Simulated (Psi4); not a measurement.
# wB97M-V/cc-pVTZ run of CH3Br (bromomethane)

Aim: the vertical singlet–triplet gap of CH3Br (bromomethane) at wB97M-V/cc-pVTZ, from 2 runs. 

Program for the calculation: Psi4 1.11.

**The experiment to reproduce.**

From NIST CCCBDB, for the gas: dipole moment 1.81 D.

How close the calculation comes is told below.

### 1 Starting point

CH3Br: 5 atoms, total charge 0, spin state singlet. As SMILES, `CBr`. The coordinates come from a PBE0-D4/def2-TZVP relaxation.

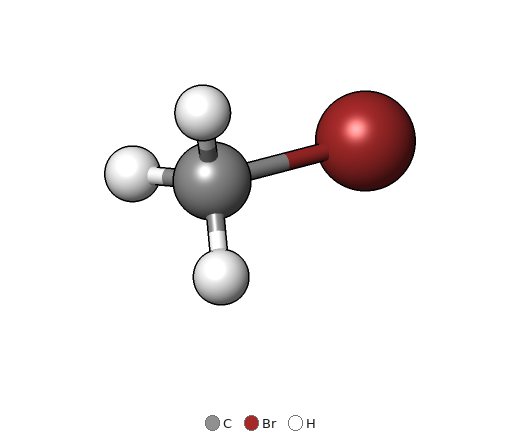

Viewed from a chosen angle; carbon grey, bromine red, hydrogen white.

### 2 A single-point energy at wB97M-V/cc-pVTZ

The input, job.inp:

```
memory 1600 mb

molecule system {
  C
  Br 1 1.932518
  H 1 1.086124 2 107.96889
  H 1 1.086087 3 110.92702 2 118.1162
  H 1 1.085947 4 110.92842 3 -123.76017
  symmetry c1
  no_reorient
  no_com
}

set globals {
  basis cc-pVTZ
  reference rks
  puream true
  e_convergence 1e-09
  d_convergence 1e-08
  scf_type pk
  dft_radial_points 99
  dft_spherical_points 590
}

e_tot, wfn = energy("wb97m-v", return_wfn=True)
```

Started as:

```console
$ psi4 -i job.inp -o job.out -n 1
```

job.out:

```text
[...]
  Running in c1 symmetry.
[...]
  Nuclear repulsion =   89.459743713865947
[...]
  Multiplicity = 1
[...]
  Nalpha       = 22
  Nbeta        = 22
[...]
    Number of basis functions: 115
[...]
   @RKS iter   1: -2613.71790503733428   -1.58594e+00   9.43335e-03 ADIIS/DIIS
[...]
   @RKS iter  10: -2613.95309727430686   -4.09273e-12   3.69044e-09 DIIS
[...]
    Orbital Energies [Eh]
    ---------------------
    Doubly Occupied:
       1A   -483.501990     2A    -62.806604     3A    -56.493737
       4A    -56.490459     5A    -56.490459     6A    -10.396164
       7A     -8.886198     8A     -6.671726     9A     -6.660066
      10A     -6.660066    11A     -2.753430    12A     -2.750059
      13A     -2.750059    14A     -2.740925    15A     -2.740925
      16A     -0.930168    17A     -0.788150    18A     -0.550478
      19A     -0.550450    20A     -0.480241    21A     -0.374580
      22A     -0.374576
[...]
  @RKS Final Energy: -2613.95309727430686
   => Energetics <=
    Nuclear Repulsion Energy =             89.4597437138659473
    One-Electron Energy =               -3813.4868535725790935
    Two-Electron Energy =                1187.3402550216401323
    DFT Exchange-Correlation Energy =     -77.4486338145634221
    Empirical Dispersion Energy =           0.0000000000000000
    VV10 Nonlocal Energy =                  0.1823913773295971
    Total Energy =                      -2613.9530972743068560
[...]
 Multipole Moments:
 ------------------------------------------------------------------------------------
     Multipole            Electronic (a.u.)      Nuclear  (a.u.)        Total (a.u.)
 ------------------------------------------------------------------------------------
 L = 1.  Multiply by 2.5417464519 to convert [e a0] to [Debye]
 Dipole X            :          0.0001970           -0.0002055           -0.0000085
 Dipole Y            :         -0.0001403            0.0001408            0.0000005
 Dipole Z            :          7.4321440           -8.1730850           -0.7409410
 Magnitude           :                                                    0.7409410
[...]
```

Run time: 71 s. Hardware: 1 thread of Intel Xeon 6975P-C (Granite Rapids), shared host; peak memory 1.6 GiB.

### 3 The triplet

The input, ch3br.inp:

```
memory 1600 MB

molecule {
  0 3
  C     -0.20087789     0.23357015     0.16705179
  Br     1.89180482    -2.20039710    -1.57451981
  H      0.97604354     1.84002633     0.66386079
  H     -0.95676834    -0.66915202     1.84815215
  H     -1.71020214     0.79595264    -1.10454492
  units au
  symmetry c1
}

set {
  basis                cc-pVTZ
  reference            uks
  puream               true
  e_convergence        1e-09
  d_convergence        1e-08
  scf_type             pk
  dft_radial_points    99
  dft_spherical_points 590
  maxiter              100
}

energy_value = energy('wb97m-v')
```

Started as:

```console
$ psi4 ch3br.inp ch3br.out -n 1
```

ch3br.out:

```text
[...]
  Running in c1 symmetry.
[...]
  Nuclear repulsion =   89.459743218934292
[...]
  Multiplicity = 3
[...]
  Nalpha       = 23
  Nbeta        = 21
[...]
    Number of basis functions: 115
[...]
   @UKS iter   1: -2613.46099916711455   -1.32904e+00   9.57114e-03 DIIS/ADIIS
[...]
   @UKS iter  14: -2613.73653912424015   -3.63798e-12   3.97980e-09 DIIS
[...]
   @S^2 Observed:                2.003947368E+00
[...]
    Orbital Energies [Eh]
    ---------------------
    Alpha Occupied:
       1A   -483.565333     2A    -62.867411     3A    -56.557257
       4A    -56.552722     5A    -56.550237     6A    -10.326116
       7A     -8.948840     8A     -6.738237     9A     -6.724618
      10A     -6.717977    11A     -2.819465    12A     -2.816597
      13A     -2.811837    14A     -2.801586    15A     -2.801481
      16A     -0.974546    17A     -0.795231    18A     -0.547132
      19A     -0.532401    20A     -0.520527    21A     -0.451035
      22A     -0.417318    23A     -0.162696
    Alpha Virtual:
      24A      0.118860    25A      0.167343    26A      0.170738
[...]
  @UKS Final Energy: -2613.73653912424015
   => Energetics <=
    Nuclear Repulsion Energy =             89.4597432189342925
    One-Electron Energy =               -3811.6358798190872221
    Two-Electron Energy =                1185.7121332755107233
    DFT Exchange-Correlation Energy =     -77.4549347281530203
    Empirical Dispersion Energy =           0.0000000000000000
    VV10 Nonlocal Energy =                  0.1823989285549120
    Total Energy =                      -2613.7365391242406076
[...]
 Multipole Moments:
 ------------------------------------------------------------------------------------
     Multipole            Electronic (a.u.)      Nuclear  (a.u.)        Total (a.u.)
 ------------------------------------------------------------------------------------
 L = 1.  Multiply by 2.5417464519 to convert [e a0] to [Debye]
 Dipole X            :          4.6450617           -4.6833051           -0.0382434
 Dipole Y            :         -5.3900835            5.4472597            0.0571761
 Dipole Z            :         -3.8436212            3.8978624            0.0542411
 Magnitude           :                                                    0.0876001
[...]
```

Run time: 1.7 min. Hardware: 1 thread of Intel Xeon 6975P-C (Granite Rapids), shared host; peak memory 1.6 GiB.

### 4 Results

At wB97M-V/cc-pVTZ:

```
                                        quantity           value
                           singlet: total energy  -2613.95310 Eh
                          singlet: dipole moment          1.88 D
                            singlet: HOMO energy       -10.19 eV
                            singlet: LUMO energy         1.93 eV
                          singlet: HOMO–LUMO gap        12.13 eV
                           triplet: total energy  -2613.73654 Eh
                          triplet: dipole moment          0.22 D
     triplet: HOMO energy (highest over α and β)        -4.43 eV
      triplet: LUMO energy (lowest over α and β)        -3.72 eV
                                   triplet: ⟨S²⟩           2.004
vertical energy of the triplet above the singlet        5.893 eV
```

At this shape the triplet lies 5.89 eV (136 kcal/mol) above the singlet. At wB97M-V/cc-pVTZ: Experiment gives 1.81 D for the dipole moment (NIST CCCBDB), so the computed value is 0.07 D (4 %) too high.
